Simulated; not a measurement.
**C2H5 radical: one structure at several levels**

A test off equilibrium: a displaced guess of a reacting structure is computed at several levels, and each is set against CCSD(T).

The runs use an electronic-structure code, Gaussian basis; single points in def2-TZVPP.

Correlated methods freeze the cores. Orbitals are unrestricted.

**1. Where the work starts**

7 atoms, charge 0, spin multiplicity 2.

Atoms are counted from 1 here; the program's logs count them from 0.

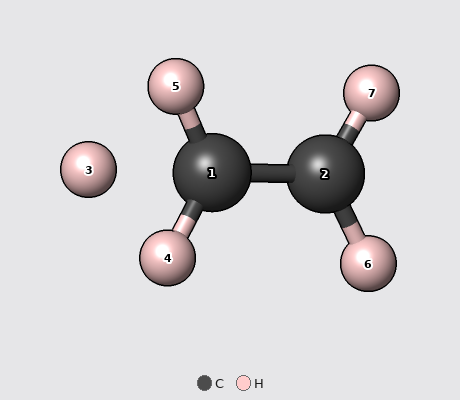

As it starts; carbon dark grey, hydrogen pink; atoms are numbered from 1 in the order of the file.

As a file:

```xyz
7
C2H5
C    -0.2777    0.4420    0.2381
C     0.7349   -0.4462    0.1632
H    -1.4110   -0.0386   -1.3274
H    -1.1297    0.2959    0.8849
H    -0.1457    1.3952   -0.1608
H     0.6453   -1.4053    0.6553
H     1.5774   -0.2721   -0.3800
```

**2. CCSD(T)/def2-TZVPP**

run/in.yaml reads:

```yaml
crystal:
  periodic: [false, false, false]
  atoms:
    - {symbol: C, position_ang: [-0.277700, 0.442000, 0.238100]}
    - {symbol: C, position_ang: [0.734900, -0.446200, 0.163200]}
    - {symbol: H, position_ang: [-1.411000, -0.038600, -1.327400]}
    - {symbol: H, position_ang: [-1.129700, 0.295900, 0.884900]}
    - {symbol: H, position_ang: [-0.145700, 1.395200, -0.160800]}
    - {symbol: H, position_ang: [0.645300, -1.405300, 0.655300]}
    - {symbol: H, position_ang: [1.577400, -0.272100, -0.380000]}
basis:
  gaussian: {orbitals: def2-TZVPP}
magnetization: {spin_polarized: true, initial_magnetization: 1}
correlation: {method: ccsd_t}
scf: {omitted_lower_state_checks: [cluster_reference]}
output: {forces: true}
```

The command line of these runs was not kept.

What it wrote, cut to the lines that bear on the results:

```text
Functional definition: HF
  name "HF"
  cite "Fock, Z. Phys. 61, 126 (1930) doi:10.1007/BF01340294"
  parent pbe
[...]
746 factors; integrals over basis functions are off by at most 8.6e-4 eV
[...]
mean field -2137.62583596 eV, -78.5563005368 hartree, gradient 1.9e-6 eV, S^2 0.961883; 0 other end points of the search recorded, 0 dependent functions left out
2 core orbitals not correlated: weight in the atoms' cores, before any rotation towards them, 1.000 or more for the frozen orbitals, at most 0.000 for the correlated occupied ones
reference -2137.62583596 eV, -78.5563005368 hartree; 7, 6 occupied and 123, 124 virtual orbitals, 746 factors
second order -8.81551615 eV of doubles, -0.00000000 eV of singles
cycle   1  -9.31922574 eV  change   -5.0e-1 eV  update   7.8e-2
[...]
cycle  15  -9.79016185 eV  change   -1.4e-6 eV  update   8.3e-7
perturbative correction -0.40194672 eV, -0.0147712695 hartree
[...]
Total energy: -2147.81794453 eV, -78.9308536182 hartree
Atom 0 at    -0.277700     0.442000     0.238100 Å, force     0.177515    -1.177207     0.516861 eV/Å
Atom 1 at     0.734900    -0.446200     0.163200 Å, force    -2.399440    -0.698189     1.666794 eV/Å
Atom 2 at    -1.411000    -0.038600    -1.327400 Å, force    -0.010709     0.059687     0.056501 eV/Å
Atom 3 at    -1.129700     0.295900     0.884900 Å, force    -0.088721    -0.146362    -0.020012 eV/Å
Atom 4 at    -0.145700     1.395200    -0.160800 Å, force     0.026757     1.509654    -0.719406 eV/Å
Atom 5 at     0.645300    -1.405300     0.655300 Å, force     0.059120    -0.086476    -0.010198 eV/Å
Atom 6 at     1.577400    -0.272100    -0.380000 Å, force     2.235479     0.538894    -1.490539 eV/Å
Dipole moment:     0.091563     0.018874     0.095396 e Å
Checks for a lower state left out: cluster_reference
```

Wall time 46 s (4 threads, shared host); peak memory 2.8 GiB.

**3. PBE0-D4/def2-TZVPP**

run/in.yaml: that of step 2 with these lines changed.

```diff
@@ -13,4 +13,3 @@
 magnetization: {spin_polarized: true, initial_magnetization: 1}
-correlation: {method: ccsd_t}
-scf: {omitted_lower_state_checks: [cluster_reference]}
-output: {forces: true}
+hamiltonian: {xc: pbe0, dispersion: d4}
+output: {forces: true, orbitals: {seedname: orbitals}}
```

What it wrote, cut to the lines that bear on the results:

```text
Functional definition: PBE0
  name "PBE0"
  cite "Adamo & Barone, J. Chem. Phys. 110, 6158 (1999) doi:10.1063/1.478522"
  cite "Perdew, Burke & Ernzerhof, Phys. Rev. Lett. 77, 3865 (1996) doi:10.1103/PhysRevLett.77.3865"
[... 1 set-up line as earlier in the session ...]
[...]
655 factors; their error is unknown
[...]
mean field -2149.92741360 eV, -79.0083751765 hartree, gradient 5.5e-5 eV, S^2 0.783898; 0 other end points of the search recorded, 0 dependent functions left out
[...]
reference -2149.92743781 eV, -79.0083760664 hartree; 9, 8 occupied and 123, 124 virtual orbitals, 655 factors
Total energy: -2149.98772931 eV, -79.0105917381 hartree
Atom 0 at    -0.277700     0.442000     0.238100 Å, force     0.296555    -1.554231     0.226931 eV/Å
Atom 1 at     0.734900    -0.446200     0.163200 Å, force    -2.714900    -0.434921     1.685815 eV/Å
Atom 2 at    -1.411000    -0.038600    -1.327400 Å, force     0.139694     0.124818     0.266683 eV/Å
Atom 3 at    -1.129700     0.295900     0.884900 Å, force    -0.097698    -0.126388     0.013215 eV/Å
Atom 4 at    -0.145700     1.395200    -0.160800 Å, force     0.035132     1.549462    -0.702513 eV/Å
Atom 5 at     0.645300    -1.405300     0.655300 Å, force     0.070220    -0.098301     0.003703 eV/Å
Atom 6 at     1.577400    -0.272100    -0.380000 Å, force     2.270998     0.539560    -1.493833 eV/Å
Dipole moment:     0.098271     0.017921     0.101411 e Å
```

It took 0.9 s on 4 threads, shared host; peak memory 0.2 GiB.

**4. wB97M-V/def2-TZVPP**

run/in.yaml: that of step 3 with these lines changed.

```diff
@@ -13,3 +13,3 @@
 magnetization: {spin_polarized: true, initial_magnetization: 1}
-hamiltonian: {xc: pbe0, dispersion: d4}
-output: {forces: true, orbitals: {seedname: orbitals}}
+hamiltonian: {xc: {name: wB97M-V}}
+output: {forces: true}
```

The log in run was not kept; the run's report gives a total energy of -2151.142030 eV.

Wall time 2.7 s (4 threads, shared host); peak memory 0.3 GiB.

**5. r2SCAN-D4/def2-TZVPP**

run/in.yaml: that of step 4 with these lines changed.

```diff
@@ -13,3 +13,3 @@
 magnetization: {spin_polarized: true, initial_magnetization: 1}
-hamiltonian: {xc: {name: wB97M-V}}
+hamiltonian: {xc: r2scan, dispersion: d4}
 output: {forces: true}
```

The log in run was not kept; the run's report gives a total energy of -2151.417134 eV.

Wall time 1.4 s (4 threads, shared host); peak memory 0.16 GiB.

**6. PBE-D4/def2-TZVPP**

run/in.yaml: that of step 5 with these lines changed.

```diff
@@ -13,3 +13,3 @@
 magnetization: {spin_polarized: true, initial_magnetization: 1}
-hamiltonian: {xc: r2scan, dispersion: d4}
+hamiltonian: {xc: pbe, dispersion: d4}
 output: {forces: true}
```

The log in run was not kept; the run's report gives a total energy of -2149.652468 eV.

Run time: 0.85 s. Hardware: 4 threads, shared host; peak memory 0.18 GiB.

**7. SPW92/def2-TZVPP**

run/in.yaml: that of step 6 with these lines changed.

```diff
@@ -13,3 +13,3 @@
 magnetization: {spin_polarized: true, initial_magnetization: 1}
-hamiltonian: {xc: pbe, dispersion: d4}
+hamiltonian: {xc: lda}
 output: {forces: true}
```

The log in run was not kept; the run's report gives a total energy of -2131.537644 eV.

It took 0.45 s on 4 threads, shared host; peak memory 0.12 GiB.

**8. revPBE-D4/def2-TZVPP**

run/in.yaml: that of step 7 with these lines changed.

```diff
@@ -13,3 +13,3 @@
 magnetization: {spin_polarized: true, initial_magnetization: 1}
-hamiltonian: {xc: lda}
+hamiltonian: {xc: {name: revPBE}, dispersion: d4}
 output: {forces: true}
```

The log in run was not kept; the run's report gives a total energy of -2152.482716 eV.

It took 0.85 s on 4 threads, shared host; peak memory 0.18 GiB.

**9. The levels compared**

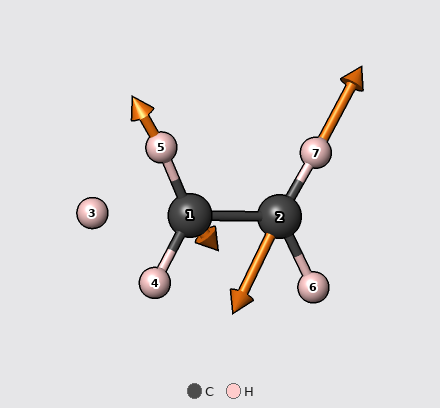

Forces at CCSD(T); the longest arrow is 3.00 eV/Å.

```csv
method,RMS force component (eV/Å),RMS error against CCSD(T) (eV/Å),angle to CCSD(T) forces (°),dipole (D)
CCSD(T),1.001,reference,reference,0.64
PBE0-D4,1.062,0.152,7.8,0.68
wB97M-V,1.048,0.153,8.1,0.76
r2SCAN-D4,1.008,0.162,9.2,0.78
PBE-D4,1.075,0.174,8.7,0.71
SPW92,1.183,0.315,13.6,0.73
revPBE-D4,1.061,0.186,9.8,0.76
```

Energy less the free neutral atoms in their ground states at the same level (atoms from separate runs):

```csv
method,rung,energy less atoms (eV),from CCSD(T) (eV)
SPW92,LDA,-27.468,-3.801
PBE-D4,GGA,-24.715,-1.048
revPBE-D4,GGA,-24.231,-0.564
r2SCAN-D4,meta-GGA,-24.426,-0.759
PBE0-D4,hybrid,-24.345,-0.678
wB97M-V,range-separated hybrid,-24.209,-0.542
Hartree-Fock,wavefunction,-18.294,+5.373
MP2,wavefunction,-23.512,+0.155
CCSD,wavefunction,-23.376,+0.291
CCSD(T),wavefunction,-23.667,0
```

What each level took, beside its miss in the forces (shared host):

```csv
method,time,RMS force error (eV/Å)
CCSD(T),46 s,0
PBE0-D4,0.9 s,0.152
wB97M-V,2.7 s,0.153
r2SCAN-D4,1.4 s,0.162
PBE-D4,0.85 s,0.174
SPW92,0.45 s,0.315
revPBE-D4,0.85 s,0.186
```

**10. Outcome**

| quantity | value |
| --- | --- |
| energy less free atoms, CCSD(T)/def2-TZVPP | -23.667 eV |
| RMS force component | 1.001 to 1.183 eV/Å over the methods |
| RMS force error | PBE0-D4 0.152, wB97M-V 0.153, r2SCAN-D4 0.162, PBE-D4 0.174, SPW92 0.315, revPBE-D4 0.186 eV/Å |
| HOMO and LUMO, PBE0-D4 | -6.60 and -1.68 eV |
| T1 diagnostic | 0.037 |

In words: Against CCSD(T) the functionals' energies less atoms differ by -3.801 to -0.542 eV, PBE-D4 by -1.048 eV. A larger basis would deepen the CCSD(T) value, while the functionals are nearly converged already, so the order here is not reliable. For forces PBE0-D4 does best and SPW92 worst. Frozen-core CCSD(T) forces in triple zeta carry basis errors of their own, and this is one geometry, so small gaps rank nothing. The unrestricted reference is spin-contaminated, which hurts MP2 most.
